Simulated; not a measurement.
# How RbS3F (model structure) absorbs and reflects light

Wanted: where RbS3F (model structure) starts to absorb, how strongly, and its refractive index. The structure is a model built here, which may or may not match a known phase. It was built so: All Cl replaced by F and O replaced by S in the R3m structure of RbClO3.

Program: an electronic-structure code. Level of theory: DFT, PBE, plane-wave PAW, default files, scalar-relativistic, independent-particle optical response without local fields. Results are calculated unless marked as measured.

## 1. The structure

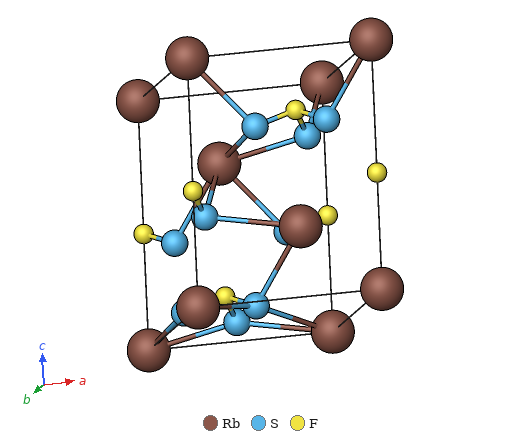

The cell as given, from a free direction (rubidium brown, sulfur blue, fluorine yellow). This picture shows the conventional cell, with its axes. Bonds to atoms that aren't drawn are left out. Some periodic images of atoms are drawn too.

## 2. Relaxation

Spectra hang on bond lengths, so the cell is first brought to its minimum.

This step: DFT, PBE, plane-wave PAW, default files, scalar-relativistic, relaxation.

Input file input.yaml:

```yaml
crystal:
  lattice:
    - [3.42557846, 1.97775865, 3.06382718]
    - [-3.42557846, 1.97775865, 3.06382718]
    - [0.0, -3.95551729, 3.06382718]
  atoms:
    - { symbol: Rb, position: [0.0, 0.0, 0.0] }
    - { symbol: S, position: [0.1389, 0.5277, 0.5277] }
    - { symbol: S, position: [0.5277, 0.5277, 0.1389] }
    - { symbol: S, position: [0.5277, 0.1389, 0.5277] }
    - { symbol: F, position: [0.4668, 0.4668, 0.4668] }
kpoints:
  mp_grid: { grid: [5, 5, 5] }
scf:
  occupations: { method: fermi_dirac, width: 0.05 }
hamiltonian:
  xc: pbe
  pseudopotentials: { kind: paw }
output:
  forces: true
  stress: true
relax:
  f_tol: 0.02
  max_steps: 50
  cell: {}
```

Started as:

```console
$ dft run input.yaml --threads 2 --pin off --max-ram 5120MiB --backend cpu --events-out ev --progress --plain --runs-dir out
```

Numbers of over 12 decimals in the logs are rounded to 6 here.

The log of the run:

```text
Engine: dft, aarch64-unknown-linux-gnu
Pseudopotentials: kind: paw
Pseudopotential: Rb, paw, valence charge 9, recommended cutoff 420 eV (normal), Rb.paw
Pseudopotential: S, paw, valence charge 6, recommended cutoff 420 eV (normal), S.paw
Pseudopotential: F, paw, valence charge 7, recommended cutoff 420 eV (normal), F.paw
Functional definition: PBE
  parameter kappa = 0.804
  parameter beta = 0.066725
  exchange = pbe_x(kappa = kappa, mu = beta*pi^2/3)
  correlation = pbe_c(beta = beta)
Crystal: 5 atoms, lattice volume = 124.544 Å³
Basis set: ecut = 420 eV, 2435 PW (Γ), exchange–correlation on 72×72×72 points (8 copies of the dense FFT grid, shifted against one another)
Bands: 22, of which v1, the nominal top of the filled ones, is band 17 counted from 1 (16 counted from 0)
Symmetry: 6 space group operations
Space group: R3m (ITA 160), of the structure as read, at distance tolerance 5.0e-5 Å
k-points: 19 of 125 (time reversal used)
Non-local potential: Rb, projectors of the file, l = 0: 3, l = 1: 2, l = 2: 2
Non-local potential: S, projectors of the file, l = 0: 2, l = 1: 2, l = 2: 2
Non-local potential: F, projectors of the file, l = 0: 2, l = 1: 2, l = 2: 1
PAW form: soft (Blöchl's): semilocal exchange-correlation on the pseudo side does not see the compensation charge
PAW one-centre angular grid: Rb, 110 points (default); XC on 64 Gauss nodes
PAW one-centre angular grid: S, 110 points (default); XC on 64 Gauss nodes
PAW one-centre angular grid: F, 110 points (default); XC on 64 Gauss nodes
Initial density: superposition of atomic densities (neutral atoms: chi_scale 0, normalization atom), corrected by the library's trained network
Initial wavefunctions: pseudopotential atomic-orbital guess
Functional: x = pbe(κ = 0.804, μ = 0.219515), c = pbe(β = 0.066725)
SCF iter   1: F=—  HF=-6773.762228 eV  |F-HF|=—  |Δ(HF+E_count)|=         —  Δρ=2.07e-2  dr2=4.56e-1  ethr=1.77e-3  ⟨swp⟩=6.4  Hψ=2326  notcnv=0
preconditioner: auto → Kerker (q_TF=auto, 2.197 Å⁻¹)  [metal: Δε(μ)=0.073 eV  Ē_g=10.874 eV  σ=0.050 eV  W_gap=0.34  n_scr=20 (ndim 8)  ℏωp=18.2 eV  f_vac=0.010  D(μ)=4.39/eV (n_scr^D=32)]
SCF iter   2: F=—  HF=-6773.674755 eV  |F-HF|=—  |Δ(HF+E_count)|=   8.75e-2  Δρ=7.90e-3  dr2=9.50e-2  ethr=1.34e-3  ⟨swp⟩=2.0  Hψ=609  notcnv=0
preconditioner: auto → Resta (q_TF=auto, 2.197 Å⁻¹)  ε∞=3.8  [insulator: Δε(μ)=0.162 eV  Ē_g=10.845 eV  σ=0.050 eV  W_gap=0.66  n_scr=20 (ndim 8)  ℏωp=18.2 eV  f_vac=0.007  D(μ)=3.64/eV (n_scr^D=26)  ε∞_Penn≈3.8]
SCF iter   3: F=—  HF=-6773.650897 eV  |F-HF|=—  |Δ(HF+E_count)|=   2.39e-2  Δρ=1.26e-3  dr2=4.32e-3  ethr=2.80e-4  ⟨swp⟩=2.2  Hψ=622  notcnv=0
SCF iter   4: F=—  HF=-6773.650417 eV  |F-HF|=—  |Δ(HF+E_count)|=   4.80e-4  Δρ=6.42e-4  dr2=4.75e-4  ethr=1.27e-5  ⟨swp⟩=2.6  Hψ=689  notcnv=0
SCF iter   5: F=—  HF=-6773.650429 eV  |F-HF|=—  |Δ(HF+E_count)|=   1.19e-5  Δρ=1.04e-4  dr2=1.97e-5  ethr=1.40e-6  ⟨swp⟩=2.0  Hψ=678  notcnv=0
SCF iter   6: F=—  HF=-6773.650938 eV  |F-HF|=—  |Δ(HF+E_count)|=   5.09e-4  Δρ=2.98e-5  dr2=1.23e-6  ethr=5.81e-8  ⟨swp⟩=2.0  Hψ=682  notcnv=0
SCF iter   7: F=—  HF=-6773.650939 eV  |F-HF|=—  |Δ(HF+E_count)|=   1.04e-6  Δρ=7.60e-6  dr2=1.01e-7  ethr=2.94e-10  ⟨swp⟩=5.1  Hψ=1709  notcnv=0
SCF iter   8: F=-6773.650939 eV  HF=-6773.650939 eV  |F-HF|=6.33e-9  |Δ(HF+E_count)|=   6.39e-8  Δρ=1.82e-6  dr2=3.95e-9  ethr=2.94e-10  ⟨swp⟩=4.0  Hψ=1427  notcnv=0
SCF 1 converged in 8 iterations: F = -6773.650939 eV  dr2 = 3.95e-9
  greatest PAW one-centre occupation: 0.973 electrons in one spin orbital (limit 2), on the Rb atom at site 0 (counted from 0), in its partial waves of l = 0
relax step   1: F+E_penalty+E_count = -6773.65093938 eV  Δ(F+E_penalty+E_count) = +0.000e0 eV  max|allowed force component| = 7.067e0 eV/Å  Δτ_max = 0.0000 Å  P = +15.058 GPa  Ω = 124.544 Å³  (8 SCF iters, dr2 threshold 1.00e-7 eV, accepted)
Crystal: 5 atoms, lattice volume = 123.687 Å³
Basis set: ecut = 420 eV, 2429 PW (Γ), exchange–correlation on 72×72×72 points (8 copies of the dense FFT grid, shifted against one another)
Initial density: handed on by an earlier stage of this run
Initial wavefunctions: those handed on with the density
iter 1 solved again at ethr=7.92e-4 eV; its pass at ethr=3.10e-3 eV (dr2=2.69e-1 eV) is discarded
SCF iter   1: F=—  HF=-6775.411997 eV  |F-HF|=—  |Δ(HF+E_count)|=         —  Δρ=1.65e-2  dr2=2.84e-1  ethr=7.92e-4  ⟨swp⟩=1.0  Hψ=2495  notcnv=0
preconditioner: auto → Resta (q_TF=auto, 2.200 Å⁻¹)  ε∞=4.2  [insulator: Δε(μ)=0.136 eV  Ē_g=10.294 eV  σ=0.050 eV  W_gap=0.55  n_scr=20 (ndim 8)  ℏωp=18.3 eV  f_vac=0.003  D(μ)=4.13/eV (n_scr^D=26)  ε∞_Penn≈4.2]
SCF iter   2: F=—  HF=-6775.343101 eV  |F-HF|=—  |Δ(HF+E_count)|=   6.89e-2  Δρ=7.57e-3  dr2=5.80e-2  ethr=7.92e-4  ⟨swp⟩=3.0  Hψ=715  notcnv=0
preconditioner: auto → Kerker (q_TF=auto, 2.200 Å⁻¹)  [metal: Δε(μ)=0.118 eV  Ē_g=10.278 eV  σ=0.050 eV  W_gap=0.44  n_scr=20 (ndim 8)  ℏωp=18.3 eV  f_vac=0.003  D(μ)=3.97/eV (n_scr^D=26)]
SCF iter   3: F=—  HF=-6775.328223 eV  |F-HF|=—  |Δ(HF+E_count)|=   1.49e-2  Δρ=1.76e-3  dr2=4.38e-3  ethr=1.71e-4  ⟨swp⟩=3.0  Hψ=762  notcnv=0
SCF iter   4: F=—  HF=-6775.327707 eV  |F-HF|=—  |Δ(HF+E_count)|=   5.16e-4  Δρ=4.43e-4  dr2=1.84e-4  ethr=1.29e-5  ⟨swp⟩=2.7  Hψ=661  notcnv=0
SCF iter   5: F=—  HF=-6775.327795 eV  |F-HF|=—  |Δ(HF+E_count)|=   8.77e-5  Δρ=1.26e-4  dr2=3.14e-5  ethr=5.41e-7  ⟨swp⟩=2.4  Hψ=738  notcnv=0
SCF iter   6: F=—  HF=-6775.327812 eV  |F-HF|=—  |Δ(HF+E_count)|=   1.76e-5  Δρ=3.50e-5  dr2=5.19e-6  ethr=9.25e-8  ⟨swp⟩=2.7  Hψ=688  notcnv=0
SCF iter   7: F=—  HF=-6775.327813 eV  |F-HF|=—  |Δ(HF+E_count)|=   1.23e-6  Δρ=1.23e-5  dr2=5.35e-7  ethr=1.53e-8  ⟨swp⟩=2.1  Hψ=635  notcnv=0
SCF iter   8: F=-6775.327814 eV  HF=-6775.327814 eV  |F-HF|=2.01e-8  |Δ(HF+E_count)|=   1.13e-7  Δρ=3.67e-6  dr2=3.07e-8  ethr=1.47e-9  ⟨swp⟩=4.0  Hψ=1382  notcnv=0
SCF 2 converged in 8 iterations: F = -6775.327814 eV  dr2 = 3.07e-8
relax step   2: F+E_penalty+E_count = -6775.32781363 eV  Δ(F+E_penalty+E_count) = -1.677e0 eV  max|allowed force component| = 4.468e0 eV/Å  Δτ_max = 0.1132 Å  P = +9.378 GPa  Ω = 123.687 Å³  energy of the carried Pulay correction = +4.788e-4 eV  (8 SCF iters, dr2 threshold 5.00e-7 eV, accepted)
Crystal: 5 atoms, lattice volume = 122.373 Å³
Basis set: ecut = 420 eV, 2397 PW (Γ), exchange–correlation on 72×72×72 points (8 copies of the dense FFT grid, shifted against one another)
iter 1 solved again at ethr=2.08e-3 eV; its pass at ethr=3.10e-3 eV (dr2=7.08e-1 eV) is discarded
[...]
relax step   5: F+E_penalty+E_count = -6777.81154758 eV  Δ(F+E_penalty+E_count) = -5.300e-1 eV  max|allowed force component| = 9.514e-1 eV/Å  Δτ_max = 0.1980 Å  P = +0.376 GPa  Ω = 107.127 Å³  energy of the carried Pulay correction = +1.043e-2 eV  (8 SCF iters, dr2 threshold 5.00e-7 eV, accepted)
relax step   6: F+E_penalty+E_count = -6778.58716688 eV  Δ(F+E_penalty+E_count) = -7.756e-1 eV  max|allowed force component| = 1.506e0 eV/Å  Δτ_max = 0.1963 Å  P = +0.251 GPa  Ω = 101.931 Å³  energy of the carried Pulay correction = +1.385e-2 eV  (8 SCF iters, dr2 threshold 5.00e-7 eV, accepted)
relax step   7: F+E_penalty+E_count = -6780.03317559 eV  Δ(F+E_penalty+E_count) = -1.446e0 eV  max|allowed force component| = 2.361e0 eV/Å  Δτ_max = 0.1947 Å  P = +2.873 GPa  Ω = 95.571 Å³  energy of the carried Pulay correction = +1.826e-2 eV  (8 SCF iters, dr2 threshold 5.00e-7 eV, accepted)
relax step   8: F+E_penalty+E_count = -6781.27915869 eV  Δ(F+E_penalty+E_count) = -1.246e0 eV  max|allowed force component| = 4.707e-1 eV/Å  Δτ_max = 0.1976 Å  P = +10.252 GPa  Ω = 94.157 Å³  energy of the carried Pulay correction = +1.927e-2 eV  (7 SCF iters, dr2 threshold 5.00e-7 eV, accepted)
relax step   9: F+E_penalty+E_count = -6781.69690527 eV  Δ(F+E_penalty+E_count) = -4.177e-1 eV  max|allowed force component| = 6.210e-1 eV/Å  Δτ_max = 0.0663 Å  P = +4.444 GPa  Ω = 102.421 Å³  energy of the carried Pulay correction = +1.352e-2 eV  (7 SCF iters, dr2 threshold 5.00e-7 eV, accepted)
relax step  10: F+E_penalty+E_count = -6781.89986820 eV  Δ(F+E_penalty+E_count) = -2.030e-1 eV  max|allowed force component| = 8.535e-1 eV/Å  Δτ_max = 0.1019 Å  P = +4.520 GPa  Ω = 110.304 Å³  energy of the carried Pulay correction = +8.409e-3 eV  (7 SCF iters, dr2 threshold 5.00e-7 eV, accepted)
relax step  11: F+E_penalty+E_count = -6782.04809191 eV  Δ(F+E_penalty+E_count) = -1.482e-1 eV  max|allowed force component| = 2.534e-1 eV/Å  Δτ_max = 0.1296 Å  P = +0.686 GPa  Ω = 121.493 Å³  energy of the carried Pulay correction = +1.719e-3 eV  (7 SCF iters, dr2 threshold 5.00e-7 eV, accepted)
relax step  12: F+E_penalty+E_count = -6782.06823475 eV  Δ(F+E_penalty+E_count) = -2.014e-2 eV  max|allowed force component| = 8.274e-2 eV/Å  Δτ_max = 0.0273 Å  P = +0.296 GPa  Ω = 125.578 Å³  energy of the carried Pulay correction = -5.734e-4 eV  (6 SCF iters, dr2 threshold 5.00e-7 eV, accepted)
relax step  13: F+E_penalty+E_count = -6782.07212226 eV  Δ(F+E_penalty+E_count) = -3.888e-3 eV  max|allowed force component| = 1.160e-2 eV/Å  Δτ_max = 0.0458 Å  P = +0.088 GPa  Ω = 127.917 Å³  energy of the carried Pulay correction = -1.853e-3 eV  (6 SCF iters, dr2 threshold 4.28e-7 eV, accepted)
relax step  14: F+E_penalty+E_count = -6782.07205523 eV  Δ(F+E_penalty+E_count) = +6.703e-5 eV  max|allowed force component| = 3.150e-3 eV/Å  Δτ_max = 0.0065 Å  P = +0.011 GPa  Ω = 128.591 Å³  energy of the carried Pulay correction = -2.217e-3 eV  (6 SCF iters, dr2 threshold 2.38e-8 eV, accepted)
relax step  15: F+E_penalty+E_count = -6782.07662225 eV  Δ(F+E_penalty+E_count) = -4.567e-3 eV  max|allowed force component| = 2.965e-3 eV/Å  Δτ_max = 0.0000 Å  P = +0.086 GPa  Ω = 128.591 Å³  stress off target by 1.29e-1 GPa  SCF on the basis re-selected at this cell (its energy is not comparable with the rows above)  (6 SCF iters)
relax step  16: F+E_penalty+E_count = -6782.07646107 eV  Δ(F+E_penalty+E_count) = +1.612e-4 eV  max|allowed force component| = 3.761e-3 eV/Å  Δτ_max = 0.0093 Å  P = +0.019 GPa  Ω = 129.520 Å³  energy of the carried Pulay correction = -5.942e-4 eV  (6 SCF iters, dr2 threshold 4.18e-8 eV, accepted)
relax step  17: F+E_penalty+E_count = -6782.07622523 eV  Δ(F+E_penalty+E_count) = +2.358e-4 eV  max|allowed force component| = 7.334e-4 eV/Å  Δτ_max = 0.0074 Å  P = -0.003 GPa  Ω = 129.967 Å³  energy of the carried Pulay correction = -8.958e-4 eV  (8 SCF iters, accepted)
iter 1 solved again at ethr=4.84e-7 eV; its pass at ethr=3.10e-3 eV (dr2=1.65e-4 eV) is discarded
SCF iter   1: F=—  HF=-6782.077460 eV  |F-HF|=—  |Δ(HF+E_count)|=         —  Δρ=5.59e-5  dr2=5.96e-7  ethr=4.84e-7  ⟨swp⟩=3.0  Hψ=3448  notcnv=0
preconditioner: auto → Resta (q_TF=auto, 2.182 Å⁻¹)  ε∞=4.2  [insulator: Δε(μ)=1.279 eV  Ē_g=9.987 eV  σ=0.050 eV  W_gap=1.00  n_scr=20 (ndim 8)  ℏωp=17.8 eV  f_vac=0.034  D(μ)=0.00/eV (n_scr^D=0)  ε∞_Penn≈4.2]
SCF iter   2: F=—  HF=-6782.077186 eV  |F-HF|=—  |Δ(HF+E_count)|=   2.74e-4  Δρ=2.57e-5  dr2=3.24e-7  ethr=1.75e-9  ⟨swp⟩=2.1  Hψ=737  notcnv=0
SCF iter   3: F=—  HF=-6782.077187 eV  |F-HF|=—  |Δ(HF+E_count)|=   1.06e-6  Δρ=1.49e-5  dr2=4.96e-8  ethr=9.53e-10  ⟨swp⟩=2.0  Hψ=686  notcnv=0
SCF iter   4: F=—  HF=-6782.077188 eV  |F-HF|=—  |Δ(HF+E_count)|=   3.45e-7  Δρ=6.37e-7  dr2=2.93e-10  ethr=1.46e-10  ⟨swp⟩=2.0  Hψ=684  notcnv=0
SCF iter   5: F=-6782.077188 eV  HF=-6782.077188 eV  |F-HF|=6.18e-11  |Δ(HF+E_count)|=  3.71e-10  Δρ=2.07e-7  dr2=2.93e-11  ethr=1.00e-12  ⟨swp⟩=5.1  Hψ=1635  notcnv=0
SCF 18 converged in 5 iterations: F = -6782.077188 eV  dr2 = 2.93e-11
relax step  18: F+E_penalty+E_count = -6782.07718758 eV  Δ(F+E_penalty+E_count) = -9.624e-4 eV  max|allowed force component| = 7.453e-4 eV/Å  Δτ_max = 0.0000 Å  P = +0.001 GPa  Ω = 129.967 Å³  stress off target by 2.00e-2 GPa  SCF on the basis re-selected at this cell (its energy is not comparable with the rows above)  (5 SCF iters)
basis re-selected at this cell: Δ(F+E_penalty+E_count) = -9.624e-4 eV, ΔP = +0.004 GPa vs the last step (what re-selecting the basis moved, of the pressure what is left beyond the Pulay correction that the steps carried, after the strain that the cell walked since its last selection, with what the two solves' SCF thresholds leave and, on support functions, any second-order correction that the steps lacked; it is no m [...]
SCF converged after 5 iterations
Free energy (F): -6782.077188 eV
Harris-Foulkes:  -6782.077188 eV  (|F-HF|=6.18e-11)
Internal energy: -6782.077186 eV  (E = F + TS)
E sigma→0 (E₀):  -6782.077187 eV
Entropy (-TS):   -0.000002 eV (-0.000 meV/atom)
Fermi energy:    3.733405 eV
--- Per-component energies (eV) ---
  E_band       = -171.099827
  E_kinetic    = 713.891820
  E_local      = -1733.253309  (includes V_loc(G=0)·N_el)
  E_nonlocal   = 333.657395
  E_hartree    = 565.079617
  E_xc         = -499.593088
  E_vxc        = -498.408654  (∫ρ·V_xc dr)
  E_paw        = -4618.564288  (= ΣΔE_a)
  E_vpaw       = -117.148340  (= ΣTr[D̂ρ^β])
  E_aug_tail   = 0.002047  (compensation charges beyond the density's cutoff)
  E_ewald      = -1543.297380
  E_smearing   = -0.000002  (= −TS)
  E_closure    = 0.000000  (closes the sum)
  Σ components = -6782.077188   (vs F -6782.077188, Δ=0.00e0)
--- Forces (eV/Å), atoms counted from 1 ---
  atom   1  Rb     0.00000000     0.00000000     0.00062472
  atom   2  S      0.00001478     0.00000853    -0.00045578
  atom   3  S      0.00000000    -0.00001707    -0.00045578
  atom   4  S     -0.00001478     0.00000853    -0.00045578
  atom   5  F      0.00000000     0.00000000     0.00074596
  max |Σ_I F_I| component: 3.35e-6 eV/Å
--- Stress (GPa, compression-positive) ---
       -0.008256       0.000000       0.000000
        0.000000      -0.008256       0.000000
        0.000000       0.000000       0.019977
  P = ⅓ Tr σ = 0.0012 GPa (0.012 kbar)
--- Relaxed structure (16 steps of the walk, 16 accepted, 2 SCFs on fresh bases) ---
  F+E_penalty+E_count = -6782.07718758 eV   max|allowed force component| = 7.453e-4 eV/Å   (the final SCF, on the basis selected at the relaxed cell)
  cell:  # Å, volume = 129.9670 Å³
    - [3.415105, 1.971712, 3.216876]
    - [-3.415105, 1.971712, 3.216876]
    - [0, -3.943424, 3.216876]
  atoms:
    - { symbol: Rb, position: [0.104458, 0.104458, 0.104458] }
    - { symbol: S, position: [-0.063621, 0.625356, 0.625356] }
    - { symbol: S, position: [0.625356, 0.625356, -0.063621] }
    - { symbol: S, position: [0.625356, -0.063621, 0.625356] }
    - { symbol: F, position: [0.369552, 0.369552, 0.369552] }
```

The job ended after 42 s (2 threads of Arm Neoverse V2, shared host; peak memory 0.35 GiB; 81 s of CPU time).

Step by step:

```csv
step,energy less that of the first step (eV),largest force component (eV/Å),pressure (GPa),volume (Å³)
1,0.0000,7.0669,15.06,124.54
2,-1.6769,4.4684,9.38,123.69
3,-3.1262,1.8514,3.06,122.37
4,-3.6306,1.0608,2.00,112.42
5,-4.1606,0.9514,0.38,107.13
6,-4.9362,1.5058,0.25,101.93
7,-6.3822,2.3615,2.87,95.57
8,-7.6282,0.4707,10.25,94.16
9,-8.0460,0.6210,4.44,102.42
10,-8.2489,0.8535,4.52,110.30
11,-8.3972,0.2534,0.69,121.49
12,-8.4173,0.0827,0.30,125.58
13,-8.4212,0.0116,0.09,127.92
14,-8.4211,0.0032,0.01,128.59
15*,-8.4257,0.0030,0.09,128.59
16,-8.4255,0.0038,0.02,129.52
17,-8.4253,0.0007,0.00,129.97
18*,-8.4262,0.0007,0.00,129.97
```

Relaxation steps marked * repeat the geometry before them on a plane-wave basis chosen anew for their cell, so energy and pressure can jump there.

The run keeps the 6 symmetry operations that it works with, so distortions that break them were not tested.

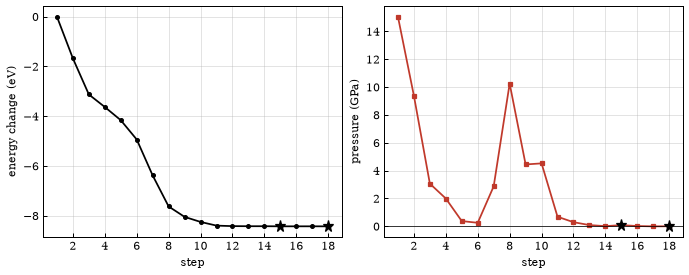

Energy and pressure along the relaxation. Stars mark steps on a basis chosen anew.

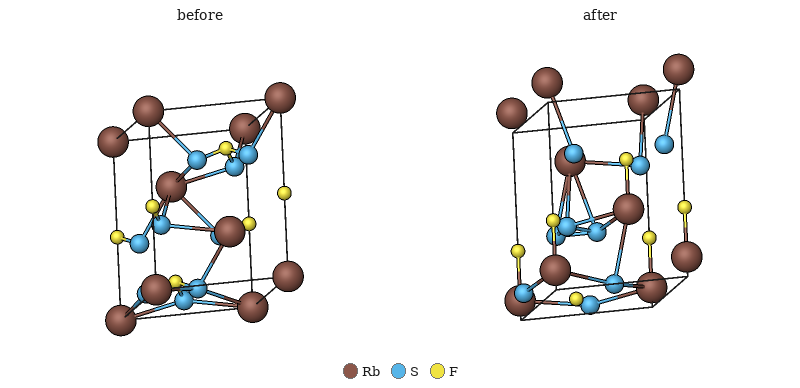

Before and after, at one scale. Bonds to atoms that aren't drawn are left out.

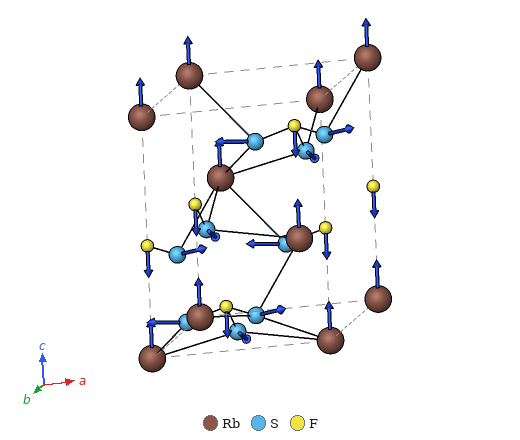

Displacements in the relaxation, exaggerated, measured against the changing cell; the longest in the cell stands for 1.18 Å. Bonds to atoms that aren't drawn are left out. Some periodic images of atoms are drawn too.

```csv
"conventional cell, symmetrised",before,after,change
a (Å),6.851,6.830,-0.3 %
b (Å),6.851,6.830,-0.3 %
c (Å),9.191,9.651,+5.0 %
volume (Å³/atom),24.91,25.99,+4.4 %
```

The atoms that moved most (Å, as changes of fractional coordinates times the final cell):

```csv
atom,dx,dy,dz,length
S4,1.025,-0.592,-0.023,1.184
S2,-1.025,-0.592,-0.023,1.184
S3,0.000,1.184,-0.023,1.184
Rb1,0.000,0.000,1.008,1.008
F5,0.000,0.000,-0.939,0.939
```

Final coordinates:

```xyz
5
Lattice="3.4151 1.9717 3.2169 -3.4151 1.9717 3.2169 0.0000 -3.9434 3.2169" Properties=species:S:1:pos:R:3 pbc="T T T"
Rb    0.0000    0.0000    1.0081
S    -2.3529   -1.3585    3.8187
S     0.0000    2.7169    3.8187
S     2.3529   -1.3585    3.8187
F     0.0000    0.0000    3.5664
```

The relaxation ends with a largest force component of 7.5e-4 eV/Å and a pressure of 0.00 GPa.

(Part 1 of 3 ends here.)

[Logs are printed without paths, hosts, clocks, repeated set-up lines and the standing remarks that a program may print on its own settings, such as how far it seeks lower states.]

[Hosts, paths, dates, database ids (printed as entryN), source tags and the programs' standing remarks are cut or masked in the printed files.]
